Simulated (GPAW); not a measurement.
# SiC (Moissanite 3C): what the settings do to the optical spectrum

Settings are changed, step by step, from a base run on SiC (Moissanite 3C).

Calculated with GPAW 26.7.0; DFT, LDA, plane-wave PAW (GPAW data sets), scalar-relativistic, RPA, optical limit.

### Step 1. Set-up

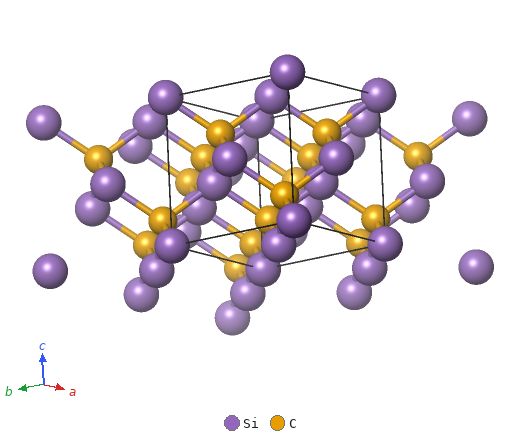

Start, viewed from a free direction; silicon purple, carbon orange. 2×2×1 cells are drawn. This picture shows the conventional cell, with its axes. Bonds to atoms that aren't drawn are left out. Some periodic images of atoms are drawn too.

Coordinates:

```
Si C
1.0
     0.00000    2.17900    2.17900
     2.17900    0.00000    2.17900
     2.17900    2.17900    0.00000
Si C
1 1
Cartesian
  0.0000 0.0000 0.0000
  3.2685 3.2685 3.2685
```

### Step 2. Ground state

The self-consistent density comes first; it also tells whether there is a gap, which decides the occupations and the need for a Drude term.

This step: DFT, LDA, plane-wave PAW (GPAW data sets), scalar-relativistic, ground state (GPAW 26.7.0).

Contents of gs.py:

```python
from ase import Atoms
from ase.dft.bandgap import bandgap
from gpaw import GPAW, PW, FermiDirac

atoms = Atoms(['Si', 'C'],
              cell=[[0.000000000000, 2.179000000000, 2.179000000000],
                    [2.179000000000, 0.000000000000, 2.179000000000],
                    [2.179000000000, 2.179000000000, 0.000000000000]],
              scaled_positions=[[0.000000000000, 0.000000000000, 0.000000000000],
                                [0.750000000000, 0.750000000000, 0.750000000000]],
              pbc=[True, True, True])
atoms.calc = GPAW(mode=PW(500), xc='LDA', kpts={'size': (9, 9, 9), 'gamma': True},
                  occupations=FermiDirac(0.05), maxiter=150, txt='gs.txt')
print('energy (eV)', atoms.get_potential_energy())
print('Fermi level (eV)', atoms.calc.get_fermi_level())
print('valence electrons', atoms.calc.get_number_of_electrons())
print('gap (eV)', bandgap(atoms.calc, output=None)[0])
print('direct gap (eV)', bandgap(atoms.calc, direct=True, output=None)[0])
atoms.calc.write('gs.gpw')
```

Command:

```bash
> OMP_NUM_THREADS=1 python gs.py
```

Numbers of over 12 decimals in the logs are rounded to 6 here.

Log:

```text
__  _  _
 | _ |_)|_||  |
 |__||  | ||/\| - 26.7.0

Versions:
  Python: 3.12.14
  ASE:    3.29.0
  Numpy:  2.5.5
  Scipy:  1.18.1
  Libxc:  7.0.0

Input parameters:
  mode=PW(ecut=500.0),
  kpts=MonkhorstPack(size=(9, 9, 9), gamma=True),
  maxiter=150,
  occupations=Occupations(name='fermi-dirac', width=0.05, fixmagmom=False),
  xc=XC(name='LDA')

Diagonalizing LCAO Hamiltonian
Converting LCAO to pw mode

[...]
|          6 |        15.218 |     0.000 |
|          7 |        15.218 |     0.000 |

Gap: 1.457 eV
Transition (v -> c):
  (s=0, k=0, n=3, [0.00, 0.00, 0.00]) -> (s=0, k=30, n=4, [0.44, 0.44, 0.00])
Direct/indirect transitions are different
Direct gap: 4.586 eV
Transition at: (s=0, k=30, n=3, [0.44, 0.44, 0.00])

--- standard output ---
energy (eV) -16.585235
Fermi level (eV) 8.738383
valence electrons 8.0
gap (eV) 1.456773
direct gap (eV) 4.585795
[key lines of the parts left out:]
Converged in 8 steps
Free energy:     -16.585235
dipole moment: (-8.043036, -8.043036, -8.043036)  # |e|*Ang
```

Run time: 3.5 s. Hardware: 1 thread of Arm Neoverse V1, shared host; peak memory 0.12 GiB.

Numbers from this step:

| Quantity | Value |
| --- | --- |
| energy | -16.59 eV |
| Fermi energy | 8.738 eV |
| gap on the k-mesh | 1.457 eV |
| direct gap on the mesh | 4.586 eV |
| electrons | 8 |

There is a gap, 1.46 eV on this mesh (points off the mesh can give less), so no carriers' term is needed.

### Step 3. Bands for the response

At the fixed density, many empty bands are solved on the mesh of the response, since the spectrum sums over them.

This step: DFT, LDA, plane-wave PAW (GPAW data sets), scalar-relativistic, bands at fixed density (GPAW 26.7.0).

Contents of nscf.py:

```python
from ase.dft.bandgap import bandgap
from gpaw import GPAW, FermiDirac

calc = GPAW('gs.gpw').fixed_density(kpts={'size': (16, 16, 16), 'gamma': True}, nbands=23, convergence={'bands': 17},
                                    occupations=FermiDirac(0.001), txt='nscf.txt')
print('gap (eV)', bandgap(calc, output=None)[0])
print('direct gap (eV)', bandgap(calc, direct=True, output=None)[0])
print('top band over the Fermi level (eV)', min(calc.get_eigenvalues(kpt=k)[16] for k in range(len(calc.get_ibz_k_points()))) - calc.get_fermi_level())
calc.write('full.gpw', mode='all')
```

Command:

```bash
> OMP_NUM_THREADS=1 python nscf.py
```

Log:

```text
Diagonalizing LCAO Hamiltonian
Converting LCAO to pw mode
convergence criteria:
- Maximum integral of absolute [eigenst]ate change: 4e-08 eV^2 / valence electron
maximum number of iterations: 150

SCF iterations
|iter     |      energy | eigst |  dens |
|iter:   1||             | +2.98 |       |
|iter:   2||             | +1.18 |       |
|iter:   3||             | -1.28 |       |
|iter:   4||             | -3.03 |       |
|iter:   5||             | -5.08 |       |
|iter:   6||             | -6.69 |       |
|iter:   7||             | -7.74c|       |
SCF steps: 7
  __  _  _
 | _ |_)|_||  |
 |__||  | ||/\| - 26.7.0

Versions:
  Python: 3.12.14
  ASE:    3.29.0
  Numpy:  2.5.5
  Scipy:  1.18.1
  Libxc:  7.0.0

Input parameters:
  mode=PW(ecut=500.0),
  convergence={'bands': 17},
  gpts=array([16, 16, 16]),
  kpts=MonkhorstPack(size=(16, 16, 16), gamma=True),
  maxiter=150,
  nbands=23,
  occupations=Occupations(name='fermi-dirac', width=0.001, fixmagmom=False),
  parallel={},
  xc=XC(name='LDA')

--- standard output ---
gap (eV) 1.313065
direct gap (eV) 4.508023
top band over the Fermi level (eV) 27.047271
```

Elapsed: 21 s, on 1 thread; peak memory 0.17 GiB.

This step gave:

```
gap on the k-mesh      : 1.313 eV
direct gap on the mesh : 4.508 eV
```

### Step 4. Dielectric function, RPA

Transitions between filled and empty bands, summed over the zone, give the optical response, so mesh, band count and broadening shape it.

The induced potential is part of this response.

This step: DFT, LDA, plane-wave PAW (GPAW data sets), scalar-relativistic, RPA, optical limit (GPAW 26.7.0).

Contents of df.py:

```python
from gpaw.response.df import DielectricFunction

df = DielectricFunction('full.gpw', frequencies={'type': 'nonlinear', 'domega0': 0.03, 'omega2': 8},
                        ecut=80,
                        eta=0.15,
                        nbands=17,
                        txt='df.txt')
for direction in ['x']:
    df.get_dielectric_function(xc='RPA', direction=direction, filename=f'df_{direction}.csv')
```

Command:

```bash
> OMP_NUM_THREADS=1 python df.py
```

Log:

```text
Using integrator: PointIntegrator
NonLinearFrequencyDescriptor(from 0.000 to 49.084 eV, 463 points)
Nonperiodic BCs:  [False False False]
Using integrator: PointIntegrator
NonLinearFrequencyDescriptor(from 0.000 to 49.084 eV, 463 points)
Nonperiodic BCs:  [False False False]

Calculating chi0 body with:
    Ground state adapter containing:
    Number of spins: 1
    Number of kpoints: 4096
    Number of irreducible kpoints: 145
    Number of completely occupied states: 4
    Number of partially occupied states: 4

    Linear response parametrization:
    q_c: [0.0, 0.0, 0.0]
[...]
Calculating chi0 optical extensions with:
    Ground state adapter containing:
    Number of spins: 1
    Number of kpoints: 4096
    Number of irreducible kpoints: 145
    Number of completely occupied states: 4
    Number of partially occupied states: 4

    Linear response parametrization:
    Number of frequency points: 463
    Planewave cutoff: 80.0
    Number of bands: 17
    Number of planewaves: 27
    Broadening (eta): 0.15
Integrating chi0 head and wings.

Symmetries of q_c:
    Direct symmetries (Uq -> q): 24
    Indirect symmetries (TUq -> q): 24
In total 48 allowed symmetries.

145 groups of equivalent kpoints. 96.4599609375% reduction.

Integral kind: spectral function wings
```

It took 4.1 s on 1 thread; peak memory 0.21 GiB.

This step gave:

```
electronic dielectric constant ε∞, mean over x, y and z (by symmetry where fewer were run) : 6.719
main peak of Im epsilon, first axis                                                        : 6.824 eV
centre of weight of the strongest loss peak in the window                                  : 22.73 eV
```

The Im ε, E ∥ x has structure finer than the step of the table below, so its rows give means over 2.5 eV, whole bins alone (the curve runs from 0 to 26.9 eV). Peaks (eV: height): 6.82: 20.2, 8.21: 13.3.

Values under the direct gap are tails of Lorentzian lines. The Im ε, E ∥ x by photon energy; means over each step:

| photon energy (eV) | Im ε, E ∥ x |
| --- | --- |
| 2.5 | 0.128 |
| 5.0 | 3.99 |
| 7.5 | 13.1 |
| 10.0 | 6.08 |
| 12.5 | 2.57 |
| 15.0 | 1.34 |
| 17.5 | 0.631 |
| 20.0 | 0.326 |
| 22.5 | 0.260 |
| 25.0 | 0.194 |

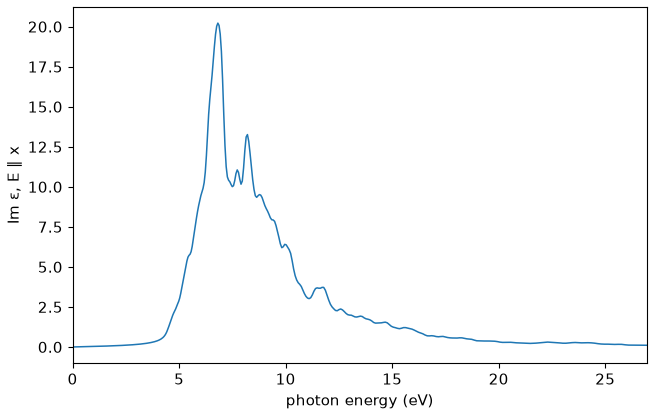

Im ε, E ∥ x, plotted against photon energy.

### Step 5. Long-range kernel, α = 0.35 with scissors of 0.5 eV

A model kernel that shifts strength to the edge, as excitons do.

This step: DFT, LDA, plane-wave PAW (GPAW data sets), scalar-relativistic, linear-response TDDFT with the long-range kernel, α = 0.35, optical limit (GPAW 26.7.0).

df.py: that of step 4 with these lines changed.

```diff
@@ -6,4 +6,5 @@
                         nbands=17,
+                        eshift=0.5,
                         txt='df.txt')
 for direction in ['x']:
-    df.get_dielectric_function(xc='RPA', direction=direction, filename=f'df_{direction}.csv')
+    df.get_dielectric_function(xc='LR0.35', direction=direction, filename=f'df_{direction}.csv')
```

Command:

```bash
> OMP_NUM_THREADS=1 python df.py
```

Log:

```text
Using integrator: PointIntegrator
NonLinearFrequencyDescriptor(from 0.000 to 49.084 eV, 463 points)
Nonperiodic BCs:  [False False False]
Using integrator: PointIntegrator
NonLinearFrequencyDescriptor(from 0.000 to 49.084 eV, 463 points)
Nonperiodic BCs:  [False False False]

Calculating chi0 body with:
    Ground state adapter containing:
    Number of spins: 1
    Number of kpoints: 4096
    Number of irreducible kpoints: 145
    Number of completely occupied states: 4
    Number of partially occupied states: 4

    Linear response parametrization:
    q_c: [0.0, 0.0, 0.0]
[...]
Calculating chi0 optical extensions with:
    Ground state adapter containing:
    Number of spins: 1
    Number of kpoints: 4096
    Number of irreducible kpoints: 145
    Number of completely occupied states: 4
    Number of partially occupied states: 4

    Linear response parametrization:
    Number of frequency points: 463
    Planewave cutoff: 80.0
    Number of bands: 17
    Number of planewaves: 27
    Broadening (eta): 0.15
Integrating chi0 head and wings.

Symmetries of q_c:
    Direct symmetries (Uq -> q): 24
    Indirect symmetries (TUq -> q): 24
In total 48 allowed symmetries.

145 groups of equivalent kpoints. 96.4599609375% reduction.

Integral kind: spectral function wings
```

It took 4.5 s on 1 thread; peak memory 0.21 GiB.

Numbers from this step:

| Item | Value |
| --- | --- |
| electronic dielectric constant ε∞, mean over x, y and z (by symmetry where fewer were run) | 7.333 |
| main peak of Im epsilon, first axis | 6.874 eV |
| centre of weight of the strongest loss peak in the window | 23.19 eV |

The Im ε has structure finer than the step of the table below, so its rows give means over 2.5 eV, whole bins alone (the curve runs from 0 to 26.9 eV). Peaks (eV: height): base run 6.82: 20.2, 8.21: 13.3; long-range kernel, α = 0.35 with scissors of 0.5 eV 6.87: 25.3.

The runs together. The Im ε by photon energy; means over each step:

| photon energy (eV) | base run | long-range kernel, α = 0.35 with scissors of 0.5 eV |
| --- | --- | --- |
| 2.5 | 0.128 | 0.139 |
| 5.0 | 3.99 | 4.65 |
| 7.5 | 13.1 | 15.3 |
| 10.0 | 6.08 | 5.84 |
| 12.5 | 2.57 | 2.34 |
| 15.0 | 1.34 | 1.31 |
| 17.5 | 0.631 | 0.663 |
| 20.0 | 0.326 | 0.351 |
| 22.5 | 0.260 | 0.243 |
| 25.0 | 0.194 | 0.210 |

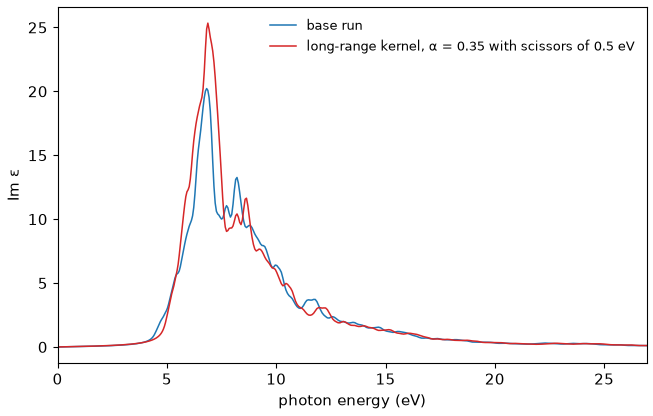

Im ε against photon energy.

ε∞ goes from 6.72 to 7.33, the main peak goes from 6.82 to 6.87 eV and the centre of weight of the strongest loss peak goes from 22.7 to 23.2 eV, at about the same cost with the bands' step included (this step alone took 4.5 s, against 4.1 s). Kernel and scissors change together here, so their effects are mixed.

### Step 6. Tetrahedron sum

Another way to do the sum over the zone.

This step: DFT, LDA, plane-wave PAW (GPAW data sets), scalar-relativistic, RPA, optical limit (GPAW 26.7.0).

Contents of df.py:

```python
from gpaw.response.df import DielectricFunction

df = DielectricFunction('full.gpw', frequencies={'type': 'nonlinear', 'domega0': 0.03, 'omega2': 8},
                        ecut=80,
                        eta=0.15,
                        nbands=17,
                        integrationmode='tetrahedron integration',
                        txt='df.txt')
for direction in ['x']:
    df.get_dielectric_function(xc='RPA', direction=direction, filename=f'df_{direction}.csv')
```

Command:

```bash
> OMP_NUM_THREADS=1 python df.py
```

Log:

```text
Using integrator: TetrahedronIntegrator
NonLinearFrequencyDescriptor(from 0.000 to 49.084 eV, 463 points)
Nonperiodic BCs:  [False False False]
Using integrator: TetrahedronIntegrator
NonLinearFrequencyDescriptor(from 0.000 to 49.084 eV, 463 points)
Nonperiodic BCs:  [False False False]

Calculating chi0 body with:
    Ground state adapter containing:
    Number of spins: 1
    Number of kpoints: 4096
    Number of irreducible kpoints: 145
    Number of completely occupied states: 4
    Number of partially occupied states: 4

    Linear response parametrization:
[...]
Calculating chi0 optical extensions with:
    Ground state adapter containing:
    Number of spins: 1
    Number of kpoints: 4096
    Number of irreducible kpoints: 145
    Number of completely occupied states: 4
    Number of partially occupied states: 4

    Linear response parametrization:
    Number of frequency points: 463
    Planewave cutoff: 80.0
    Number of bands: 17
    Number of planewaves: 27
    Broadening (eta): 0.15
Integrating chi0 head and wings.

Symmetries of q_c:
    Direct symmetries (Uq -> q): 24
    Indirect symmetries (TUq -> q): 24
In total 48 allowed symmetries.

145 groups of equivalent kpoints. 96.4599609375% reduction.
```

It took 7.1 s on 1 thread; peak memory 0.22 GiB.

Numbers from this step:

| Property | Result |
| --- | --- |
| electronic dielectric constant ε∞, mean over x, y and z (by symmetry where fewer were run) | 6.668 |
| main peak of Im epsilon, first axis | 6.827 eV |
| centre of weight of the strongest loss peak in the window | 22.88 eV |

The tetrahedron sum gives smoother curves; where it departs from the point sum, at least one of the two isn't converged on this mesh.

The Im ε has structure finer than the step of the table below, so its rows give means over 1 eV, whole bins alone (the curve runs from 0 to 26.9 eV). Peaks (eV: height): base run 6.8: 20.2, 8.2: 13.3; tetrahedron sum 6.8: 21.6, 8.3: 12.0.

The runs together. Table of Im ε by photon energy; means over each step:

| photon energy (eV) | base run | tetrahedron sum |
| --- | --- | --- |
| 1 | 0.0340 | 0.0328 |
| 2 | 0.0794 | 0.0759 |
| 3 | 0.162 | 0.152 |
| 4 | 0.486 | 0.389 |
| 5 | 3.30 | 2.80 |
| 6 | 9.76 | 9.17 |
| 7 | 15.5 | 16.5 |
| 8 | 11.2 | 10.5 |
| 9 | 8.83 | 9.30 |
| 10 | 6.14 | 6.20 |
| 11 | 3.49 | 3.91 |
| 12 | 3.02 | 2.91 |
| 13 | 2.06 | 2.18 |
| 14 | 1.66 | 1.67 |
| 15 | 1.32 | 1.38 |
| 16 | 1.04 | 1.02 |
| 17 | 0.678 | 0.696 |
| 18 | 0.565 | 0.563 |
| 19 | 0.417 | 0.435 |
| 20 | 0.326 | 0.326 |
| 21 | 0.252 | 0.255 |
| 22 | 0.269 | 0.264 |
| 23 | 0.257 | 0.262 |
| 24 | 0.263 | 0.262 |
| 25 | 0.183 | 0.186 |
| 26 | 0.136 | 0.135 |

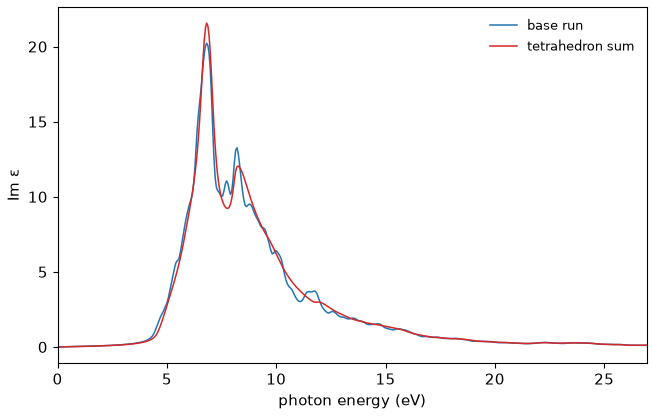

Im ε against photon energy.

ε∞ goes from 6.72 to 6.67, the main peak hardly moves (6.824 to 6.827 eV) and the centre of weight of the strongest loss peak goes from 22.7 to 22.9 eV, at about the same cost with the bands' step included (this step alone took 7.1 s, against 4.1 s).

### Step 7. Fewer bands

Transitions reach only as high as the empty bands summed, and the bands left out also lower the static response.

df.py: that of step 6 with these lines changed.

```diff
@@ -5,4 +5,3 @@
                         eta=0.15,
-                        nbands=17,
-                        integrationmode='tetrahedron integration',
+                        nbands=8,
                         txt='df.txt')
```

Command:

```bash
> OMP_NUM_THREADS=1 python df.py
```

Log:

```text
Using integrator: PointIntegrator
NonLinearFrequencyDescriptor(from 0.000 to 29.296 eV, 389 points)
Nonperiodic BCs:  [False False False]
Using integrator: PointIntegrator
NonLinearFrequencyDescriptor(from 0.000 to 29.296 eV, 389 points)
Nonperiodic BCs:  [False False False]

Calculating chi0 body with:
    Ground state adapter containing:
    Number of spins: 1
    Number of kpoints: 4096
    Number of irreducible kpoints: 145
    Number of completely occupied states: 4
    Number of partially occupied states: 4

    Linear response parametrization:
    q_c: [0.0, 0.0, 0.0]
[...]
Calculating chi0 optical extensions with:
    Ground state adapter containing:
    Number of spins: 1
    Number of kpoints: 4096
    Number of irreducible kpoints: 145
    Number of completely occupied states: 4
    Number of partially occupied states: 4

    Linear response parametrization:
    Number of frequency points: 389
    Planewave cutoff: 80.0
    Number of bands: 8
    Number of planewaves: 27
    Broadening (eta): 0.15
Integrating chi0 head and wings.

Symmetries of q_c:
    Direct symmetries (Uq -> q): 24
    Indirect symmetries (TUq -> q): 24
In total 48 allowed symmetries.

145 groups of equivalent kpoints. 96.4599609375% reduction.

Integral kind: spectral function wings
```

It took 3.4 s on 1 thread; peak memory 0.21 GiB.

Read-outs, printed or worked out from the files:

| Property | Result |
| --- | --- |
| electronic dielectric constant ε∞, mean over x, y and z (by symmetry where fewer were run) | 6.599 |
| main peak of Im epsilon, first axis | 6.826 eV |

The runs together. Table of Im ε by photon energy; read off at these points:

| photon energy (eV) | base run | fewer bands |
| --- | --- | --- |
| 0.00 | 0 | 0 |
| 2.50 | 0.111 | 0.110 |
| 5.00 | 2.93 | 2.91 |
| 6.82 | 20.2 | 20.2 |
| 7.50 | 10.0 | 10.0 |
| 8.21 | 13.2 | 13.2 |
| 10.00 | 6.39 | 6.68 |
| 12.50 | 2.33 | 1.99 |
| 15.00 | 1.27 | - |
| 17.50 | 0.623 | - |
| 20.00 | 0.319 | - |
| 22.50 | 0.287 | - |
| 25.00 | 0.175 | - |

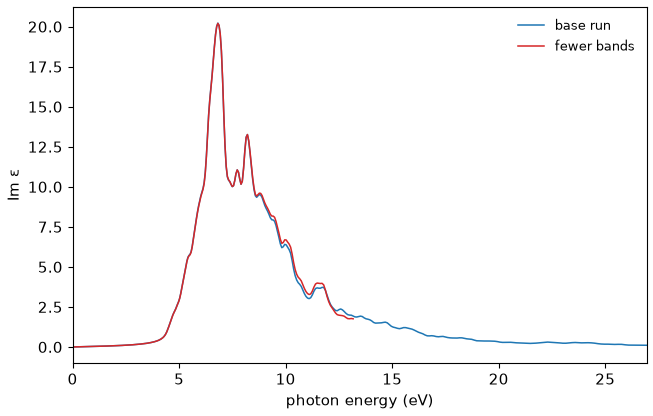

Im ε against photon energy.

ε∞ goes from 6.72 to 6.60 and the main peak hardly moves (6.824 to 6.826 eV), at about the same cost with the bands' step included (this step alone took 3.4 s, against 4.1 s).

### Step 8. The ladder

Times include the step that made the bands; memory is that of the last step alone.

Times are for 1 thread of Arm Neoverse V1, shared host. Results by setting:

| no. | run | electronic dielectric constant ε∞, mean over x, y and z (by symmetry where fewer were run) | main peak of Im epsilon, first axis (eV) | time | memory (GiB) |
| --- | --- | --- | --- | --- | --- |
| 1 | dielectric function, RPA | 6.719 | 6.824 | 25 s | 0.21 |
| 2 | long-range kernel, α = 0.35 with scissors of 0.5 eV | 7.333 | 6.874 | 25 s | 0.21 |
| 3 | tetrahedron sum | 6.668 | 6.827 | 28 s | 0.22 |
| 4 | fewer bands | 6.599 | 6.826 | 24 s | 0.21 |

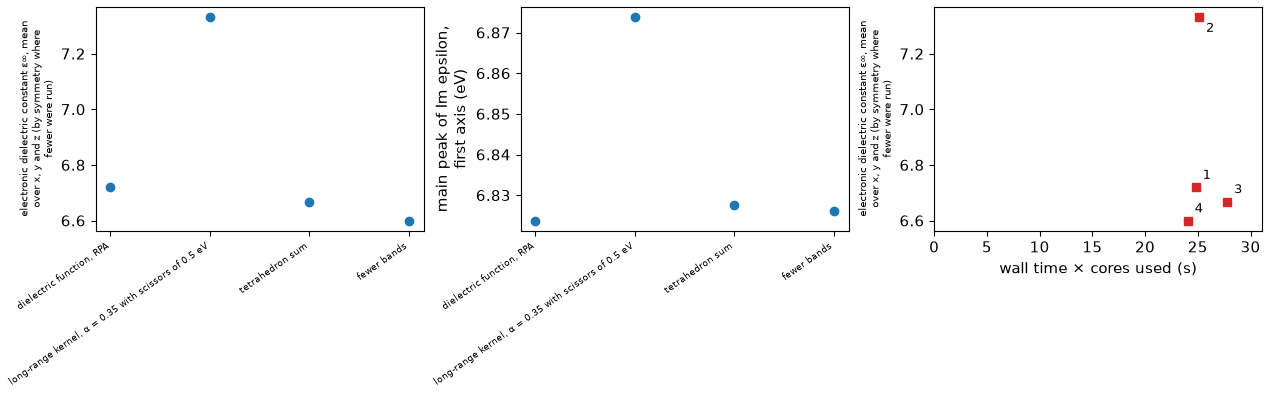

The series as plots; the last panel sets the first result against cost, with the runs numbered as in the table.

### Step 9. Results

| Quantity | Value |
| --- | --- |
| electronic dielectric constant ε∞, mean over x, y and z (by symmetry where fewer were run) (RPA) | 6.72 |
| main peak of Im epsilon, first axis | 6.82 eV |
| centre of weight of the strongest loss peak in the window, first axis | 22.7 eV |

In words: ε∞ moves most in “long-range kernel, α = 0.35 with scissors of 0.5 eV” (+9 %) and “fewer bands” (-2 %). It changes by under 1 % in “tetrahedron sum”. On the mesh the gap is 1.31 eV and the least direct gap 4.51 eV, so on this mesh the band edges lie at different points. Across the runs of step 8 the electronic dielectric constant ε∞, mean over x, y and z (by symmetry where fewer were run) runs from 6.60 (fewer bands) to 7.33 (long-range kernel, α = 0.35 with scissors of 0.5 eV). In the base spectrum excitons and phonon-assisted transitions are missing; LDA gaps are as a rule too small, which pulls the onset down and ε∞ up. Long-range and bootstrap kernels model the attraction of electron and hole only roughly. The sum runs over mesh points, so small or evenly spaced maxima can still be ripples of the mesh. The curves end at 27 eV, about where the summed bands run out.

[Machine, clock and banner lines and Python warnings are left out of the logs.]

[Logs are printed without paths, hosts, clocks, repeated set-up lines and the standing remarks that a program may print on its own settings, such as how far it seeks lower states.]

[Hosts, paths, dates, database ids (printed as entryN), source tags and the programs' standing remarks are cut or masked in the printed files.]
